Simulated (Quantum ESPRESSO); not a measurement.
**O K-edge XANES of CaO (Lime, Fm-3m)**

What does one-electron theory with a core hole give for the O K edge of CaO (Lime, Fm-3m)?

Main program and level: Quantum ESPRESSO 7.5; X-ray absorption near-edge structure, plane-wave PAW PBE, one-electron final states by a Lanczos continued fraction.

## Step 1: Set-up

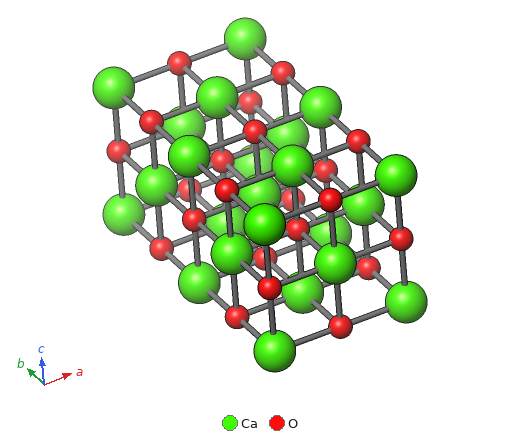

The cell as given, from a free direction (calcium green, oxygen red). 1×2×1 cells are drawn. This picture shows the conventional cell, with its axes. Some periodic images of atoms are drawn too.

## Step 2: The field without a hole

A plain self-consistent run shows whether there is a gap, which decides the set-up of the core-hole run.

scf.in

```
&control
   calculation='scf', prefix='x', pseudo_dir='../pp', outdir='tmp', tprnfor=.true.
/
&system
   ibrav=0, nat=2, ntyp=2, nbnd=12
   ecutwfc=50, ecutrho=360
   occupations='smearing', smearing='mv', degauss=0.015
/
&electrons
   conv_thr=2.0e-08, electron_maxstep=120
   mixing_beta=0.5
/
ATOMIC_SPECIES
Ca 1.0 Ca.pbe-spn-kjpaw.UPF
Oa 1.0 O.pbe-n-kjpaw.UPF
CELL_PARAMETERS angstrom
  0.00000000 2.40650000 2.40650000
  2.40650000 0.00000000 2.40650000
  2.40650000 2.40650000 0.00000000
ATOMIC_POSITIONS crystal
Ca   0.00000000 0.00000000 0.00000000
Oa   0.50000000 0.50000000 0.50000000
K_POINTS automatic
10 10 10 0 0 0
```

Ca.pbe-spn-kjpaw.ld1.in

```
&input
   title='Ca', zed=20., rel=1, iswitch=3, dft='PBE',
   config='[Ar] 4s2 4p0 3d-1'
/
&inputp
   file_pseudopw='Ca.pbe-spn-kjpaw.UPF', author='',
   lpaw=.true.,
   pseudotype=3,
   lloc=-1,
   rcloc=1.5,
   which_augfun='PSQ',
   rmatch_augfun_nc=.true.,
   nlcc=.true.,
   new_core_ps=.true.,
   rcore=1.0,
   tm=.true.,
   lgipaw_reconstruction=.true., use_paw_as_gipaw=.true.
/
6
3S  1  0  2.00  0.00  1.20  1.30  0.0
4S  2  0  2.00  0.00  1.20  1.30  0.0
3P  2  1  6.00  0.00  1.40  1.60  0.0
4P  3  1  0.00  0.00  1.40  1.60  0.0
3D  3  2  0.00  0.05  1.20  1.70  0.0
3D  3  2  0.00  1.00  1.20  1.70  0.0
```

O.pbe-n-kjpaw.ld1.in

```
&input
   title='O', zed=8., rel=1, iswitch=3, dft='PBE',
   config='[He] 2s2 2p4'
/
&inputp
   file_pseudopw='O.pbe-n-kjpaw.UPF', author='',
   lpaw=.true.,
   pseudotype=3,
   lloc=-1,
   rcloc=1.1,
   which_augfun='PSQ',
   rmatch_augfun_nc=.true.,
   nlcc=.true.,
   new_core_ps=.true.,
   rcore=0.7,
   tm=.true.,
   lgipaw_reconstruction=.true., use_paw_as_gipaw=.true.
/
4
2S  1  0  2.00  0.00  1.00  1.30  0.0
2S  1  0  0.00  1.00  1.00  1.30  0.0
2P  2  1  4.00  0.00  0.90  1.35  0.0
2P  2  1  0.00  0.05  0.90  1.35  0.0
```

Started as:

```bash
> OMP_NUM_THREADS=1 mpirun --oversubscribe --bind-to none -np 8 pw.x -nk 8 -in scf.in > scf.out
```

What it wrote:

```text
     [... banner and references ...]
using ibrav=0 with symmetry is DISCOURAGED, use correct ibrav instead

     G-vector sticks info
     --------------------

     Using Slab Decomposition

     bravais-lattice index     =            0
     lattice parameter (alat)  =       6.4313  a.u.
     unit-cell volume          =     188.0980 (a.u.)^3
     number of atoms/cell      =            2
     number of atomic types    =            2
     number of electrons       =        16.00
     number of Kohn-Sham states=           12
     kinetic-energy cutoff     =      50.0000  Ry
     charge density cutoff     =     360.0000  Ry
     scf convergence threshold =      2.0E-08
     mixing beta               =       0.5000
     number of iterations used =            8  plain     mixing
     Exchange-correlation= SLA  PW   PBX  PBC
                           (   1   4   3   4   0   0   0)

     celldm(1)=   6.431314  celldm(2)=   0.000000  celldm(3)=   0.000000
     celldm(4)=   0.000000  celldm(5)=   0.000000  celldm(6)=   0.000000

     crystal axes: (cart. coord. in units of alat)
               a(1) = (   0.000000   0.707107   0.707107 )
               a(2) = (   0.707107   0.000000   0.707107 )
               a(3) = (   0.707107   0.707107   0.000000 )

     reciprocal axes: (cart. coord. in units 2 pi/alat)
               b(1) = ( -0.707107  0.707107  0.707107 )
               b(2) = (  0.707107 -0.707107  0.707107 )
               b(3) = (  0.707107  0.707107 -0.707107 )

     PseudoPot. #1 for Ca:     Pseudo is Projector augmented-wave + core cor, Zval = 10.0

     ../pp/O.pbe-n-kjpaw.UPF
     Pseudo is Projector augmented-wave + core cor, Zval =  6.0
     Shape of augmentation charge: PSQ
     Using radial grid of 1095 points,  4 beta functions with:
                l(1) =   0
                l(2) =   0
                l(3) =   1
                l(4) =   1
     Q(r) pseudized with 0 coefficients

     atomic species   valence    mass     pseudopotential
     Ca               10.00     1.00000     Ca( 1.00)
     Oa                6.00     1.00000     O ( 1.00)

     48 Sym. Ops., with inversion, found

   Cartesian axes

     site n.     atom                  positions (alat units)
         1        Ca     tau(   1) = (   0.0000000   0.0000000   0.0000000  )
         2        Oa     tau(   2) = (   0.7071068   0.7071068   0.7071068  )

     number of k points=    47  Marzari-Vanderbilt smearing, width (Ry)=  0.0150
                       cart. coord. in units 2pi/alat
        k(    1) = (   0.0000000   0.0000000   0.0000000), wk =   0.0020000
        k(    2) = (   0.0707107   0.0707107  -0.0707107), wk =   0.0160000
        k(    3) = (   0.1414214   0.1414214  -0.1414214), wk =   0.0160000
        k(    4) = (   0.2121320   0.2121320  -0.2121320), wk =   0.0160000
        k(    5) = (   0.2828427   0.2828427  -0.2828427), wk =   0.0160000
[...]
k(   45) = (  -0.1414214  -0.4242641   0.7071068), wk =   0.0480000
        k(   46) = (  -0.0707107  -0.3535534   0.6363961), wk =   0.0480000
        k(   47) = (  -0.7071068   0.2828427   0.0000000), wk =   0.0240000

     Dense  grid:    21595 G-vectors     FFT dimensions: (  40,  40,  40)

     Smooth grid:     9089 G-vectors     FFT dimensions: (  30,  30,  30)

     Initial potential from superposition of free atoms

     starting charge      15.9951, renormalised to      16.0000
     Starting wfcs are   12 randomized atomic wfcs
     Checking if some PAW data can be deallocated...

     per-process dynamical memory:    24.0 Mb

     Self-consistent Calculation

     iteration #  1     ecut=    50.00 Ry     beta= 0.50
     Davidson diagonalization with overlap
     ethr =  1.00E-02,  avg # of iterations = 10.1

     total energy              =    -175.17054302 Ry
     estimated scf accuracy    <       0.61051905 Ry

     iteration #  2     ecut=    50.00 Ry     beta= 0.50
[...]
estimated scf accuracy    <       0.00000002 Ry

     iteration # 18     ecut=    50.00 Ry     beta= 0.50
     Davidson diagonalization with overlap
     ethr =  1.31E-10,  avg # of iterations =  4.0

     End of self-consistent calculation

          k = 0.0000 0.0000 0.0000 (  1139 PWs)   bands (ev):

   -29.9169 -10.6817 -10.6817 -10.6817  -7.7638   7.7479   7.7479   7.7479
    12.4418  13.9778  13.9778  13.9778

          k = 0.0707 0.0707-0.0707 (  1125 PWs)   bands (ev):

   -29.9075 -10.8183 -10.6867 -10.6867  -7.6208   7.3899   7.6111   7.6111
    12.8982  13.9434  14.1472  14.1472

          k = 0.1414 0.1414-0.1414 (  1122 PWs)   bands (ev):

   -29.8825 -11.1298 -10.7001 -10.7001  -7.2916   6.6255   7.2827   7.2827
    13.8400  14.0658  14.6145  14.6145

          k = 0.2121 0.2121-0.2121 (  1125 PWs)   bands (ev):

   -29.8515 -11.4557 -10.7165 -10.7165  -6.9420   5.8612   6.9225   6.9225
    14.1526  15.1333  15.2561  15.2561

          k = 0.2828 0.2828-0.2828 (  1125 PWs)   bands (ev):

   -29.8262 -11.6885 -10.7295 -10.7295  -6.6882   5.3234   6.6591   6.6591
    14.5534  15.8433  15.8433  15.9614

          k =-0.3536-0.3536 0.3536 (  1158 PWs)   bands (ev):

[...]
k = 0.1414-0.0000 0.0000 (  1127 PWs)   bands (ev):

[...]
k = 0.2121 0.0707-0.0707 (  1124 PWs)   bands (ev):

[...]
k =-0.2828-0.4243 0.4243 (  1125 PWs)   bands (ev):

[...]
k =-0.2121-0.3536 0.3536 (  1125 PWs)   bands (ev):

[...]
k =-0.1414-0.2828 0.2828 (  1125 PWs)   bands (ev):

[...]
k =-0.0707-0.2121 0.2121 (  1119 PWs)   bands (ev):

[...]
k = 0.0000-0.1414 0.1414 (  1129 PWs)   bands (ev):

[...]
k = 0.2828-0.0000 0.0000 (  1130 PWs)   bands (ev):

[...]
k = 0.0000-0.2828 0.2828 (  1119 PWs)   bands (ev):

[...]
k = 0.4950 0.0707-0.0707 (  1119 PWs)   bands (ev):

[...]
k = 0.5657-0.0000 0.0000 (  1126 PWs)   bands (ev):

[...]
k = 0.0000-0.5657 0.5657 (  1128 PWs)   bands (ev):

[...]
k =-0.7071 0.0000 0.0000 (  1106 PWs)   bands (ev):

[...]
k = 0.2828 0.1414 0.0000 (  1118 PWs)   bands (ev):

[...]
k = 0.3536 0.2121-0.0707 (  1124 PWs)   bands (ev):

[...]
k = 0.4243 0.1414-0.0000 (  1120 PWs)   bands (ev):

[...]
k = 0.0000-0.2828 0.4243 (  1126 PWs)   bands (ev):

[...]
k =-0.0707-0.4950 0.6364 (  1123 PWs)   bands (ev):

[...]
k = 0.0000-0.4243 0.5657 (  1120 PWs)   bands (ev):

[...]
k =-0.7071 0.1414 0.0000 (  1124 PWs)   bands (ev):

[...]
k =-0.1414-0.4243 0.7071 (  1123 PWs)   bands (ev):

   -29.7937 -11.3339 -11.0078 -10.9029  -7.0889   6.1575   6.7168   6.8539
    13.3936  14.9694  16.2053  16.9281

          k =-0.0707-0.3536 0.6364 (  1122 PWs)   bands (ev):

   -29.7886 -11.2757 -11.0577 -10.9459  -7.0974   6.2771   6.6798   6.7449
    14.1355  14.1459  16.2218  17.0822

          k =-0.7071 0.2828 0.0000 (  1130 PWs)   bands (ev):

   -29.7858 -11.1473 -11.0812 -11.0338  -7.1872   6.5553   6.5869   6.8310
    13.2695  14.8710  16.0942  17.5957

     the Fermi energy is     9.9627 ev

!    total energy              =    -175.47637139 Ry
     total all-electron energy =     -1511.594279 Ry
     estimated scf accuracy    <          2.9E-10 Ry
     smearing contrib. (-TS)   =      -0.00000000 Ry
     internal energy E=F+TS    =    -175.47637139 Ry

     The total energy is F=E-TS. E is the sum of the following terms:
     one-electron contribution =     -24.08543662 Ry
     hartree contribution      =      20.91132200 Ry
     xc contribution           =     -19.79170464 Ry
     ewald contribution        =     -82.93439277 Ry
     one-center paw contrib.   =     -69.57615936 Ry

     convergence has been achieved in  18 iterations

     Forces acting on atoms (cartesian axes, Ry/au):

     atom    1 type  1   force =    -0.00000000    0.00000000    0.00000000
     atom    2 type  2   force =    -0.00000000   -0.00000000    0.00000000

     Total force =     0.000000     Total SCF correction =     0.000000

     XML data file, charge density, pseudopotentials, collected wavefunctions

=------------------------------------------------------------------------------=
   JOB DONE.
=------------------------------------------------------------------------------=
```

It took 5.6 s on 8 MPI ranks of Arm Neoverse V2, shared host; peak memory 0.07 GiB; 44 s of CPU time.

Absorbing atoms carry a label of their own (element plus a letter or digit), as the spectrum program needs them as separate species.

The mesh shows a gap of 3.66 eV, so the hole is first treated in a charged cell, without the excited electron.

## Step 3: Spectrum without a core hole, O atom 2

This cheap baseline ignores the attraction of the hole: it shows the absorber's empty states as they are in the ground state.

The absorber has 6 Ca at 2.41 Å (octahedral, site symmetry m-3m).

xspectra.in

```
&input_xspectra
   calculation='xanes_dipole', edge='K'
   prefix='x', outdir='tmp', xiabs=2, xe0=9.5766
   xonly_plot=.false., x_save_file='xanes.sav'
   xniter=3000, xcheck_conv=20, xerror=0.005
   xcoordcrys=.false., xepsilon(1)=1, xepsilon(2)=0, xepsilon(3)=0
/
&plot
   xnepoint=413, xemin=-10, xemax=45, terminator=.true., cut_occ_states=.true.
   xgamma=0.4
/
&pseudos
   filecore='../O.wfc'
/
&cut_occ
   cut_desmooth=0.1, cut_stepl=0.05, cut_stepu=0.05, cut_ierror=1e-5
/
8 8 8 0 0 0
```

Started as:

```bash
> OMP_NUM_THREADS=1 mpirun --oversubscribe --bind-to none -np 8 xspectra.x -nk 8 -in xspectra.in > xspectra.out
```

What it wrote:

```text
     [... banner and references ...]
Reading input_file

     calculation: xanes_dipole

     xepsilon  [cartesian coordinates]:   1.000000   0.000000   0.000000

     xonly_plot: FALSE
        => complete calculation: Lanczos + spectrum plot

     filecore (core-wavefunction file): ../O.wfc

     main plot parameters:
        cut_occ_states: TRUE
        gamma_mode:  constant
        -> using xgamma [eV]:  0.40
        xemin [eV]: -10.00
        xemax [eV]:  45.00
        xnepoint:  413
        xe0 [eV]:   9.576600 (energy zero read in input file)

[...]
Results of STEP 1 successfully written in x_save_file
     x_save_file name:
     ->  xanes.sav
     x_save_file version:  2

     ... End STEP 1 ...

     ... Begin STEP 2 ...

     The spectrum is calculated using the following parameters:
        xe0 [eV]:    9.5766
        the occupied states are elimintate from the spectrum
        xemin [eV]: -10.00
        xemax [eV]:  45.00
        xnepoint:  413
        constant broadening parameter [eV]:    0.400
        Core level energy [eV]:  -543.1
         (from electron binding energy of neutral atoms in X-ray data booklet)

     Cross-section successfully written in xanes.dat

     ... End STEP 2 ...

                                END JOB XSpectra
```

It took 7.8 s on 8 MPI ranks; peak memory 0.08 GiB; 62 s of CPU time.

The O K spectrum, O atom 2, no core hole (energy from the lowest empty level; intensity scaled to a mean of 1 over the first 20 eV; the points at xe0, where the cut of filled states can leave a spike, are interpolated):

```tsv
E (eV)	intensity
-2.0	0.05
-0.5	0.10
1.0	0.37
2.5	1.30
4.0	1.99
5.5	1.63
7.0	1.69
8.5	0.81
10.0	1.23
11.5	0.99
13.0	0.62
14.5	1.06
16.0	0.45
17.5	0.46
19.0	0.41
20.5	0.60
22.0	0.99
23.5	1.51
25.0	1.83
26.5	0.54
28.0	0.32
29.5	0.54
31.0	0.73
```

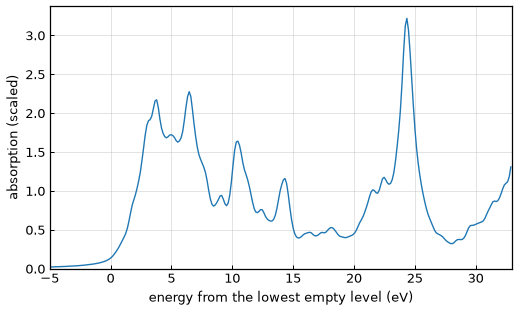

The O K edge, O atom 2, no core hole: main maxima at 3.8, 5.0 and 6.5 eV.

Main maxima below 24 eV (height): 3.8 eV (2.17), 5.0 eV (1.72), 6.5 eV (2.28), 10.5 eV (1.64), 14.3 eV (1.16) and 22.5 eV (1.18). A K edge sees empty p states on the absorber.

## Step 4: Another broadening

The final state's lifetime shortens with energy, so measured features broaden above the edge; the saved Lanczos coefficients are redrawn with a width that grows.

xspectra_plot.in

```
&input_xspectra
   calculation='xanes_dipole', edge='K'
   prefix='x', outdir='tmp', xiabs=2, xe0=9.5766
   xonly_plot=.true., x_save_file='xanes.sav'
   xniter=3000, xcheck_conv=20, xerror=0.005
   xcoordcrys=.false., xepsilon(1)=1, xepsilon(2)=0, xepsilon(3)=0
/
&plot
   xnepoint=413, xemin=-10, xemax=45, terminator=.true., cut_occ_states=.true.
   gamma_mode='variable', gamma_energy(1)=4, gamma_energy(2)=25, gamma_value(1)=0.3, gamma_value(2)=2.5
/
&pseudos
   filecore='../O.wfc'
/
&cut_occ
   cut_desmooth=0.1, cut_stepl=0.05, cut_stepu=0.05, cut_ierror=1e-5
/
8 8 8 0 0 0
```

Started as:

```bash
> OMP_NUM_THREADS=1 xspectra.x -in xspectra_plot.in > xspectra_plot.out
```

What it wrote:

```text
     [... banner and references ...]
Reading input_file
     -------------------------------------------------------------------------

     calculation: xanes_dipole

     xonly_plot: TRUE
        => only the spectrum plot

     main plot parameters:
        cut_occ_states: TRUE
        gamma_mode:  variable
        -> first, constant up to point ( 4.00, 0.30) [eV]
        -> then, linear up to point (25.00, 2.50) [eV]
        -> finally, constant up to xemax
        xemin [eV]: -10.00
        xemax [eV]:  45.00
        xnepoint:  413
[...]
xemin [eV]: -10.00
        xemax [eV]:  45.00
        xnepoint:  413
        energy-dependent broadening parameter:
         -> first, constant up to point ( 4.00, 0.30) [eV]
         -> then, linear up to point (25.00, 2.50) [eV]
         -> finally, constant up to xemax
        Core level energy [eV]:  -543.1
         (from electron binding energy of neutral atoms in X-ray data booklet)

     Cross-section successfully written in xanes.dat

     -------------------------------------------------------------------------
                                END JOB XSpectra
     -------------------------------------------------------------------------
[key lines of the parts left out:]
Fermi level [eV]:   7.7479
```

The job ended after 4 s (1 MPI rank; peak memory 0.06 GiB).

With a Lorentzian half width 0.3 eV up to 4 eV, rising linearly to 2.5 eV at 25 eV (counted from xe0, 1.8 eV below the zero used here), the maxima are 3.7 eV (2.05), 6.3 eV (1.81) and 10.5 eV (1.13).

## Step 5: Supercell without a hole, the energy reference

The photon energy needs a difference of total energies, so the cell and mesh of the coming hole run are first run without a hole.

scf.in

```
&control
   calculation='scf', prefix='x', pseudo_dir='../pp', outdir='tmp', tprnfor=.true.
/
&system
   ibrav=0, nat=12, ntyp=2, nbnd=52
   ecutwfc=50, ecutrho=360
   occupations='fixed'
/
&electrons
   conv_thr=1.2e-07, electron_maxstep=120
   mixing_beta=0.5
/
ATOMIC_SPECIES
Ca 1.0 Ca.pbe-spn-kjpaw.UPF
O 1.0 O.pbe-n-kjpaw.UPF
CELL_PARAMETERS angstrom
  4.81300000 -2.40650000 2.40650000
  2.40650000 2.40650000 4.81300000
  -2.40650000 -4.81300000 2.40650000
ATOMIC_POSITIONS crystal
Ca   0.00000000 0.00000000 0.00000000
Ca   0.33333333 0.33333333 0.00000000
Ca   0.16666667 0.16666667 0.50000000
Ca   0.66666667 0.66666667 0.00000000
Ca   0.50000000 0.50000000 0.50000000
Ca   0.83333333 0.83333333 0.50000000
O    0.08333333 0.58333333 0.75000000
O    0.41666667 0.91666667 0.75000000
O    0.25000000 0.75000000 0.25000000
O    0.75000000 0.25000000 0.75000000
O    0.58333333 0.08333333 0.25000000
O    0.91666667 0.41666667 0.25000000
K_POINTS automatic
4 4 3 0 0 0
```

Started as:

```bash
> OMP_NUM_THREADS=1 mpirun --oversubscribe --bind-to none -np 8 pw.x -nk 8 -in scf.in > scf.out
```

What it wrote:

```text
     [... banner and references ...]
[banner, memory and clock lines left out]
Found identity + (  0.3333  0.3333  0.0000) symmetry
     This is a supercell, fractional translations are disabled
     using ibrav=0 with symmetry is DISCOURAGED, use correct ibrav instead

     G-vector sticks info

     bravais-lattice index     =            0
     lattice parameter (alat)  =      11.1394  a.u.
     unit-cell volume          =    1128.5880 (a.u.)^3
     number of atoms/cell      =           12
[...]
atom    2 type  1   force =     0.00003469   -0.00000000    0.00003469
     atom    3 type  1   force =    -0.00002201    0.00000000   -0.00002201
[...]
atom   11 type  2   force =     0.00001660   -0.00000008    0.00000074
     atom   12 type  2   force =    -0.00000074   -0.00000008   -0.00001660

     Total force =     0.000093     Total SCF correction =     0.000118
     SCF correction compared to forces is large: reduce conv_thr to get better values

     XML data file, charge density, pseudopotentials, collected wavefunctions
[key lines of the parts left out:]
!    total energy              =   -1052.85820902 Ry
convergence has been achieved in  24 iterations
```

The job ended after 89 s (8 MPI ranks; peak memory 0.21 GiB; 12 min of CPU time).

Reference energy: -123397.727 eV with the cores included.

(Continued in part 2 of 4.)

[Banner, clock and machine lines of the logs are left out without a mark of their own.]

[Logs are printed without paths, hosts, clocks, repeated set-up lines and the standing remarks that a program may print on its own settings, such as how far it seeks lower states.]

[Hosts, paths, dates, database ids (printed as entryN), source tags and the programs' standing remarks are cut or masked in the printed files.]

[Lists of maxima count a maximum above −3 eV only where it reaches 4 % of the highest in the window and stands out from its surroundings by 2 % of it (1.5 % where it reaches 55 %); shoulders and weaker maxima are passed over, and of the rest the first, up to two pre-edge ones and the few strongest are named.]
